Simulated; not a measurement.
## Preparing SiC (F-43m) as a host crystal

Before any defect goes in: SiC (F-43m) at rest, and how it screens a charge.

Program: an electronic-structure code. Level of theory: plane-wave PAW DFT, r2SCAN; relaxation of the host's cell and atoms, in the first sound run; inputs show where later runs differ. Results are calculated unless marked as measured.

## Step 1: The starting structure

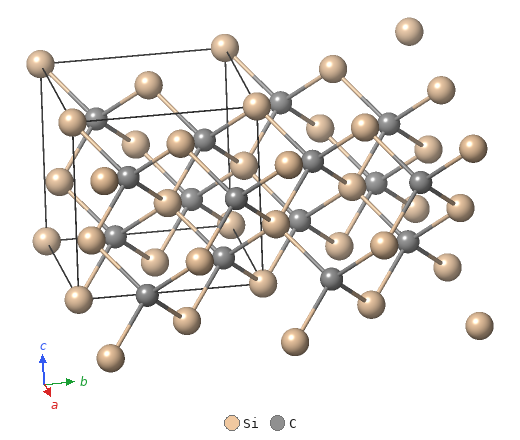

Start, viewed slightly off an axis; silicon light orange, carbon grey. 2×2×1 cells are drawn. This picture shows the conventional cell, with its axes. Bonds to atoms that aren't drawn are left out. Some periodic images of atoms are drawn too.

## Step 2: Host cell relaxation

Cell and atoms are relaxed together, until forces and stress fall under their thresholds.

File cell/input.yaml:

```yaml
crystal:
  lattice:
    - [0.0, 2.18, 2.18]
    - [2.18, 0.0, 2.18]
    - [2.18, 2.18, 0.0]
  atoms:
    - { symbol: Si, position: [0.0, 0.0, 0.0] }
    - { symbol: C, position: [0.25, 0.25, 0.25] }
basis:
  ecutwfc: 500
  xc_grid: 2
hamiltonian:
  xc: r2scan
kpoints:
  mp_grid: { grid: [11, 11, 11] }
scf:
  occupations: { method: fixed }
  max_iter: 100
relax:
  f_tol: 0.005
  max_steps: 60
  cell: {}
output:
  forces: true
  stress: true
checkpoint:
  write: "../cell.run"
  compress: false
  write_wavefunctions: false
  write_every: 100000
```

Command:

```sh
dft run input.yaml --threads 4 --pin off --max-ram 9420MiB --backend cpu --events-out ev --progress --plain --runs-dir out
```

Numbers of over 12 decimals in the logs are rounded to 6 here.

Output:

```text
[... repeated set-up lines and file paths are left out, and long positions are rounded to six places ...]
Engine: dft, aarch64-unknown-linux-gnu
Pseudopotentials: kind: paw
Pseudopotential: Si, paw, valence charge 4, recommended cutoff 500 eV (meta_gga), Si.paw
Pseudopotential: C, paw, valence charge 4, recommended cutoff 500 eV (meta_gga), C.paw
Functional definition: r2SCAN
  parameter k0 = 0.174
  parameter k1 = 0.065
  parameter a1 = 4.9479
  exchange = r2scan_x(k0 = k0, k1 = k1, a1 = a1)
  correlation = r2scan_c
Crystal: 2 atoms, lattice volume = 20.720 Å³
Basis set: ecut = 500 eV, 531 PW (Γ), exchange–correlation on 48×48×48 points (8 copies of the dense FFT grid, shifted against one another)
Bands: 8, of which v1, the nominal top of the filled ones, is band 4 counted from 1 (3 counted from 0)
Symmetry: 24 space group operations
Space group: F-43m (ITA 216), of the structure as read, at distance tolerance 2.7e-5 Å
k-points: 56 of 1331 (time reversal used)
Non-local potential: Si, projectors of the file, l = 0: 2, l = 1: 2, l = 2: 2
Non-local potential: C, projectors of the file, l = 0: 2, l = 1: 2, l = 2: 1
PAW form: soft (Blöchl's): semilocal exchange-correlation on the pseudo side does not see the compensation charge
PAW frozen core: Si, regenerated for the run's functional (the file was generated under x = pbe(κ = 0.804, μ = 0.219515), c = pbe(β = 0.066725))
PAW frozen core: C, regenerated for the run's functional (the file was generated under x = pbe(κ = 0.804, μ = 0.219515), c = pbe(β = 0.066725))
PAW one-centre angular grid: Si, 302 points (default); XC on 160 Gauss nodes
PAW one-centre angular grid: C, 302 points (default); XC on 239 of its mesh's 2573 points in the sphere
Initial density: superposition of atomic densities (neutral atoms: chi_scale 0, normalization atom), corrected by the library's trained network
Initial wavefunctions: pseudopotential atomic-orbital guess
Functional: x = r2scan, c = r2scan; τ floored in thin density (d = 2e-4 eV/Å³)
SCF iter   1: F=—  HF=-891.289834 eV  |F-HF|=—  |Δ(HF+E_count)|=         —  Δρ=5.85e-3  dr2=4.75e-3  dr2_τ=1.93e-1  ethr=1.77e-3  ⟨swp⟩=5.0  Hψ=3183  notcnv=0  defer=96
preconditioner: auto → none  [insulator: Δε(μ)=1.764 eV  Ē_g=14.985 eV  n_scr=0 (ndim 8)  ℏωp=23.1 eV  f_vac=0.000  ε∞_Penn≈3.4]
SCF iter   2: F=—  HF=-891.333903 eV  |F-HF|=—  |Δ(HF+E_count)|=   4.41e-2  Δρ=3.98e-3  dr2=1.78e-3  dr2_τ=3.43e-5  ethr=5.94e-5  ⟨swp⟩=2.1  Hψ=1244  notcnv=0  defer=103
SCF iter   3: F=—  HF=-891.333860 eV  |F-HF|=—  |Δ(HF+E_count)|=   4.34e-5  Δρ=1.10e-3  dr2=2.12e-4  dr2_τ=5.09e-6  ethr=2.22e-5  ⟨swp⟩=2.5  Hψ=762  notcnv=0  defer=105
SCF iter   4: F=—  HF=-891.333884 eV  |F-HF|=—  |Δ(HF+E_count)|=   2.47e-5  Δρ=1.20e-4  dr2=2.51e-6  dr2_τ=6.07e-7  ethr=2.65e-6  ⟨swp⟩=2.2  Hψ=766  notcnv=0  defer=105
SCF iter   5: F=—  HF=-891.333884 eV  |F-HF|=—  |Δ(HF+E_count)|=   1.04e-7  Δρ=5.33e-5  dr2=4.76e-7  dr2_τ=2.43e-8  ethr=3.14e-8  ⟨swp⟩=2.1  Hψ=652  notcnv=0
SCF iter   6: F=-891.333885 eV  HF=-891.333885 eV  |F-HF|=1.28e-8  |Δ(HF+E_count)|=   6.42e-8  Δρ=2.36e-5  dr2=9.33e-8  dr2_τ=7.13e-10  ethr=1.25e-9  ⟨swp⟩=4.1  Hψ=1349  notcnv=0
SCF 1 converged in 6 iterations: F = -891.333885 eV  dr2 = 9.33e-8
  greatest PAW one-centre occupation: 0.658 electrons in one spin orbital (limit 2), on the C atom at site 1 (counted from 0), in its partial waves of l = 0
relax step   1: F+E_penalty+E_count = -891.33388451 eV  Δ(F+E_penalty+E_count) = +0.000e0 eV  max|allowed force component| = 3.701e-16 eV/Å  Δτ_max = 0.0000 Å  P = -0.574 GPa  Ω = 20.720 Å³  (6 SCF iters, dr2 threshold 1.00e-7 eV, accepted)
[... the SCF cycles and remarks between the steps are left out from here to the last step ...]
relax step   2: F+E_penalty+E_count = -891.33396268 eV  Δ(F+E_penalty+E_count) = -7.817e-5 eV  max|allowed force component| = 1.018e-16 eV/Å  Δτ_max = 0.0000 Å  P = -0.264 GPa  Ω = 20.692 Å³  energy of the carried Pulay correction = +3.678e-6 eV  (3 SCF iters, dr2 threshold 2.00e-7 eV, accepted)
relax step   3: F+E_penalty+E_count = -891.33398574 eV  Δ(F+E_penalty+E_count) = -2.306e-5 eV  max|allowed force component| = 1.573e-16 eV/Å  Δτ_max = 0.0000 Å  P = +0.002 GPa  Ω = 20.668 Å³  energy of the carried Pulay correction = +6.819e-6 eV  (3 SCF iters, dr2 threshold 1.75e-7 eV, accepted)
Initial wavefunctions: pseudopotential atomic-orbital guess (no wavefunctions were taken with the density)
iter 1 solved again at ethr=4.06e-8 eV; its pass at ethr=3.10e-3 eV (dr2=3.25e-6 eV) is discarded
SCF iter   1: F=—  HF=-891.333978 eV  |F-HF|=—  |Δ(HF+E_count)|=         —  Δρ=2.81e-5  dr2=1.36e-7  dr2_τ=4.84e-9  ethr=4.06e-8  ⟨swp⟩=2.9  Hψ=4481  notcnv=0  defer=105
SCF iter   2: F=—  HF=-891.333978 eV  |F-HF|=—  |Δ(HF+E_count)|=   7.38e-7  Δρ=1.45e-5  dr2=2.90e-8  dr2_τ=1.06e-9  ethr=1.70e-9  ⟨swp⟩=1.2  Hψ=471  notcnv=0  defer=35
SCF iter   3: F=—  HF=-891.333978 eV  |F-HF|=—  |Δ(HF+E_count)|=   1.17e-8  Δρ=3.03e-6  dr2=2.33e-9  dr2_τ=3.22e-10  ethr=3.63e-10  ⟨swp⟩=2.0  Hψ=672  notcnv=0  defer=35
SCF iter   4: F=—  HF=-891.333978 eV  |F-HF|=—  |Δ(HF+E_count)|=  5.99e-10  Δρ=6.51e-7  dr2=4.09e-11  dr2_τ=1.63e-12  ethr=2.91e-11  ⟨swp⟩=2.5  Hψ=649  notcnv=0  defer=35
SCF iter   5: F=-891.333978 eV  HF=-891.333978 eV  |F-HF|=6.82e-13  |Δ(HF+E_count)|=  3.64e-11  Δρ=1.07e-7  dr2=1.87e-12  dr2_τ=2.26e-13  ethr=1.00e-12  ⟨swp⟩=5.5  Hψ=1611  notcnv=0
SCF 4 converged in 5 iterations: F = -891.333978 eV  dr2 = 1.87e-12
relax step   4: F+E_penalty+E_count = -891.33397765 eV  Δ(F+E_penalty+E_count) = +8.093e-6 eV  max|allowed force component| = 1.388e-16 eV/Å  Δτ_max = 0.0000 Å  P = +0.002 GPa  Ω = 20.668 Å³  stress off target by 2.26e-3 GPa  SCF on the basis re-selected at this cell (its energy is not comparable with the rows above)  (5 SCF iters)
basis re-selected at this cell: Δ(F+E_penalty+E_count) = +8.093e-6 eV, ΔP = +0.000 GPa vs the last step (what re-selecting the basis moved, of the pressure what is left beyond the Pulay correction that the steps carried, after the strain that the cell walked [...]
SCF converged after 5 iterations
Free energy (F): -891.333978 eV
Harris-Foulkes:  -891.333978 eV  (|F-HF|=6.82e-13)
Internal energy: -891.333978 eV  (E = F + TS)
E sigma→0 (E₀):  -891.333978 eV
Fermi energy:    9.375917 eV
--- Per-component energies (eV) ---
  E_band       = 25.560765
  E_kinetic    = 136.037580
  E_local      = -103.554674  (includes V_loc(G=0)·N_el)
  E_nonlocal   = 50.371700
  E_hartree    = 32.459255
  E_xc         = -101.358289
  E_vxc        = -118.638255  (∫ρ·V_xc dr)
  E_paw        = -620.293393  (= ΣΔE_a)
  E_vpaw       = -9.143156  (= ΣTr[D̂ρ^β])
  E_aug_tail   = 0.000008  (compensation charges beyond the density's cutoff)
  E_vtau       = 5.569040  (kinetic-family band-sum trace: ∫τ·v_τ [+ j·A + Jᵃ·Aᵃ] dr)
  E_ewald      = -284.894958
  E_core_change = -0.101207  (= ΣΔE_core)
  E_smearing   = -0.000000  (= −TS)
  E_closure    = -0.000000  (closes the sum)
  Σ components = -891.333978   (vs F -891.333978, Δ=0.00e0)
--- Forces (eV/Å), atoms counted from 1 ---
  atom   1  Si     0.00000000     0.00000000    -0.00000000
  atom   2  C      0.00000000     0.00000000     0.00000000
  max |Σ_I F_I| component: 1.30e-16 eV/Å
--- Stress (GPa, compression-positive) ---
        0.002259       0.000000       0.000000
       -0.000000       0.002259       0.000000
       -0.000000       0.000000       0.002259
  P = ⅓ Tr σ = 0.0023 GPa (0.023 kbar)
--- Relaxed structure (3 steps of the walk, 3 accepted, 1 SCFs on fresh bases) ---
  F+E_penalty+E_count = -891.33397765 eV   max|allowed force component| = 1.388e-16 eV/Å   (the final SCF, on the basis selected at the relaxed cell)
  cell:  # Å, volume = 20.6677 Å³
    - [0, 2.178150, 2.178150]
    - [2.178150, 0, 2.178150]
    - [2.178150, 2.178150, 0]
  atoms:
    - { symbol: Si, position: [0, 0, 0] }
    - { symbol: C, position: [0.25, 0.25, 0.25] }
```

Elapsed: 2 s, on 4 threads of Arm Neoverse V1, shared host; peak memory 0.3 GiB; 6.9 s of CPU time.

Little changed from the start: no atom moved by 0.005 Å and no cell edge by 0.1 %.

This step gave:

- pressure: 0.002259 GPa

## Step 3: Dielectric tensors of the host

The response to a uniform electric field gives the electronic dielectric tensor.

This step: plane-wave PAW DFPT, PBEsol; dielectric tensors, Born charges and zone-centre modes of the host.

File eps/input.yaml:

```yaml
crystal:
  lattice:
    - [0.0, 2.1781496628, 2.1781496628]
    - [2.1781496628, 0.0, 2.1781496628]
    - [2.1781496628, 2.1781496628, 0.0]
  atoms:
    - { symbol: Si, position: [0.0, 0.0, 0.0] }
    - { symbol: C, position: [0.25, 0.25, 0.25] }
basis:
  ecutwfc: 420
hamiltonian:
  xc: pbesol
kpoints:
  mp_grid: { grid: [9, 9, 9] }
scf:
  occupations: { method: fixed }
  max_iter: 100
phonons:
  method: dfpt
  dielectric: true
  rigid_motions: translations
```

Output:

```text
[...]
Crystal: 2 atoms, lattice volume = 20.668 Å³
Basis set: ecut = 420 eV, 411 PW (Γ), exchange–correlation on 48×48×48 points (8 copies of the dense FFT grid, shifted against one another)
Bands: 8, of which v1, the nominal top of the filled ones, is band 4 counted from 1 (3 counted from 0)
Symmetry: 24 space group operations
k-points: 125 of 729 (irreducible under 4 space group operations, time reversal used)
[...]
SCF iter   1: F=—  HF=-868.710621 eV  |F-HF|=—  |Δ(HF+E_count)|=         —  Δρ=8.20e-3  dr2=1.68e-2  ethr=1.77e-3  ⟨swp⟩=4.9  Hψ=7054  notcnv=0  defer=216
[...]
SCF iter   7: F=-868.705743 eV  HF=-868.705743 eV  |F-HF|=5.68e-13  |Δ(HF+E_count)|=  3.97e-11  Δρ=4.11e-8  dr2=2.05e-13  ethr=1.25e-12  ⟨swp⟩=7.0  Hψ=5506  notcnv=0
SCF 1 converged in 7 iterations: F = -868.705743 eV  dr2 = 2.05e-13
[...]
NSCF: frozen V_eff on 15 k-points
DFPT response loops at Γ: preconditioner auto → none (the input reference at scf.mixing.eps_inf says where Resta's filter doesn't serve); β = 0.50; Broyden in place of MSR1
── the response to a field inside a basis, on 10×10×10 k-points: an SCF that follows is theirs, and a resumed run solves both again ──
Bands: 5, of which v1, the nominal top of the filled ones, is band 4 counted from 1 (3 counted from 0)
k-points: 110 of 1000 (irreducible under 6 space group operations, time reversal used)
[...]
Eigensolver: Dense (110 Hₖ)
SCF iter   1: F=—  HF=-868.707482 eV  |F-HF|=—  |Δ(HF+E_count)|=         —  Δρ=3.69e-4  dr2=3.97e-6  ethr=1.00e-1
[...]
SCF iter   4: F=-868.707486 eV  HF=-868.707486 eV  |F-HF|=1.33e-10  |Δ(HF+E_count)|=   3.84e-8  Δρ=3.01e-6  dr2=5.94e-10  ethr=1.60e-9
SCF 1 converged in 4 iterations: F = -868.707486 eV  dr2 = 5.94e-10
[...]
WARN: field response: ε∞ stands inside a basis, on 10×10×10 points; [...]
SCF converged after 7 iterations
Free energy (F): -868.705743 eV
[...]
Internal energy: -868.705743 eV  (E = F + TS)
E sigma→0 (E₀):  -868.705743 eV
Fermi energy:    9.433340 eV
[...]
--- Band table (eV; the first three rows and the last of 125) ---
[...]
[... further k-points left out ...]
--- Phonons (Γ-DFPT): 2 representative perturbations + reference, on 125 of 729 k-points (Σ response iterations 6) ---
  k mesh reduced under 4 symmetry operations, with k and −k counted as one. Each operation leaves every solved perturbation unchanged. A smaller set is not considered because the run solves the response to a homogeneous field
  ASR residual: 1.891e-5 → 0.000e0 eV/Å²; symmetrization residual: 3.005e-7 eV/Å²
  ASR residual per site (eV/Å²): 2.77e-6 1.89e-5
  Γ frequencies (cm⁻¹): 0.00 0.00 0.00 786.88 786.88 786.88
  ε∞ (high-frequency dielectric tensor):
        7.055744    -0.000000     0.000000
       -0.000000     7.055744     0.000000
        0.000000     0.000000     7.055744
  ε⁰ (static dielectric tensor: ions relaxed, cell fixed):
       10.434428     0.000000     0.000000
        0.000000    10.434428     0.000000
        0.000000     0.000000    10.434428
  ε⁰ − ε∞ (ionic part):
        3.378683     0.000000     0.000000
        0.000000     3.378683     0.000000
        0.000000     0.000000     3.378683
  softest optical mode at Γ: 786.88 cm⁻¹; the repairs (sum rule, projections) moved no ω² at Γ by more than (0.68 cm⁻¹)²
  Born effective charges Z* (e; rows j = field, columns β = displacement):
    site 0:
         2.71892    0.00000    0.00000
         0.00000    2.71892    0.00000
         0.00000    0.00000    2.71892
    site 1:
        -2.71892   -0.00000   -0.00000
        -0.00000   -2.71892   -0.00000
        -0.00000   -0.00000   -2.71892
  Z* charge neutrality: 9.747e-4 e pre-enforcement
  solved inside a basis spanned on kpoints, on 10×10×10 k-points, its susceptibility summed on 14×14×14: ε∞ is read to err by 2.0e-2, Z* by 9.6e-3 e (field_mesh: kpoints solves on kpoints); Z* is corrected for what the basis lacks
  optical modes at Γ without the LO–TO term, one row a degenerate level:
      ω (cm⁻¹)  modes    IR ((D/Å)²/amu)
        786.88      3            60.8166
  optical modes at Γ + LO–TO along q̂ = [1.0000, 0.0000, 0.0000]:
      ω (cm⁻¹)  modes    IR ((D/Å)²/amu)
        786.88      2            40.5444
        956.91      1            20.2722
  optical modes at Γ + LO–TO along q̂ = [0.0000, 1.0000, 0.0000]:
      ω (cm⁻¹)  modes    IR ((D/Å)²/amu)
        786.88      2            40.5444
        956.91      1            20.2722
  optical modes at Γ + LO–TO along q̂ = [0.0000, 0.0000, 1.0000]:
      ω (cm⁻¹)  modes    IR ((D/Å)²/amu)
        786.88      2            40.5444
        956.91      1            20.2722
```

Run time: 6.6 s. Hardware: 4 threads; peak memory 0.41 GiB.

Electronic dielectric tensor:

```
7.06 0.00 0.00
0.00 7.06 0.00
0.00 0.00 7.06
```

Static dielectric tensor:

```
10.43  0.00  0.00
 0.00 10.43  0.00
 0.00  0.00 10.43
```

The electronic dielectric tensor is isotropic, 7.06. The static dielectric tensor is isotropic, 10.43.

## Step 4: Primitive cell on a dense mesh

A dense mesh gives the host's converged energy, against which the supercell's sampling is tested.

This step: plane-wave PAW DFT, r2SCAN; single point of the host's primitive cell on a dense mesh.

File dense/input.yaml:

```yaml
crystal:
  lattice:
    - [0.0, 2.1781496628, 2.1781496628]
    - [2.1781496628, 0.0, 2.1781496628]
    - [2.1781496628, 2.1781496628, 0.0]
  atoms:
    - { symbol: Si, position: [0.0, 0.0, 0.0] }
    - { symbol: C, position: [0.25, 0.25, 0.25] }
basis:
  ecutwfc: 500
  xc_grid: 2
hamiltonian:
  xc: r2scan
kpoints:
  mp_grid: { grid: [11, 11, 11] }
scf:
  occupations: { method: fermi_dirac, width: 0.01 }
  max_iter: 80
```

Output:

```text
[...]
Crystal: 2 atoms, lattice volume = 20.668 Å³
Basis set: ecut = 500 eV, 531 PW (Γ), exchange–correlation on 48×48×48 points (8 copies of the dense FFT grid, shifted against one another)
Bands: 8, of which v1, the nominal top of the filled ones, is band 4 counted from 1 (3 counted from 0)
Symmetry: 24 space group operations
[...]
k-points: 56 of 1331 (time reversal used)
[...]
SCF iter   1: F=—  HF=-891.289699 eV  |F-HF|=—  |Δ(HF+E_count)|=         —  Δρ=5.86e-3  dr2=4.77e-3  dr2_τ=1.95e-1  ethr=1.77e-3  ⟨swp⟩=6.1  Hψ=3954  notcnv=0
[...]
SCF iter   6: F=-891.333978 eV  HF=-891.333978 eV  |F-HF|=1.26e-8  |Δ(HF+E_count)|=   6.39e-8  Δρ=2.35e-5  dr2=9.18e-8  dr2_τ=7.09e-10  ethr=1.25e-9  ⟨swp⟩=2.0  Hψ=896  notcnv=0
SCF 1 converged in 6 iterations: F = -891.333978 eV  dr2 = 9.18e-8
[...]
SCF converged after 6 iterations
Free energy (F): -891.333978 eV
[...]
Internal energy: -891.333978 eV  (E = F + TS)
E sigma→0 (E₀):  -891.333978 eV
Fermi energy:    10.280328 eV
[...]
```

The job ended after 0.69 s (4 threads; peak memory 0.27 GiB).

(Continued in part 2 of 2.)

[Logs are printed without paths, hosts, clocks, repeated set-up lines and the standing remarks that a program may print on its own settings, such as how far it seeks lower states.]

[Hosts, paths, dates, database ids (printed as entryN), source tags and the programs' standing remarks are cut or masked in the printed files.]

[Runs of the host that timed out are not shown.]

[For some hosts the program warned that the k-mesh of the response run may be too coarse for force constants and the static dielectric constant; such warnings are not always shown.]
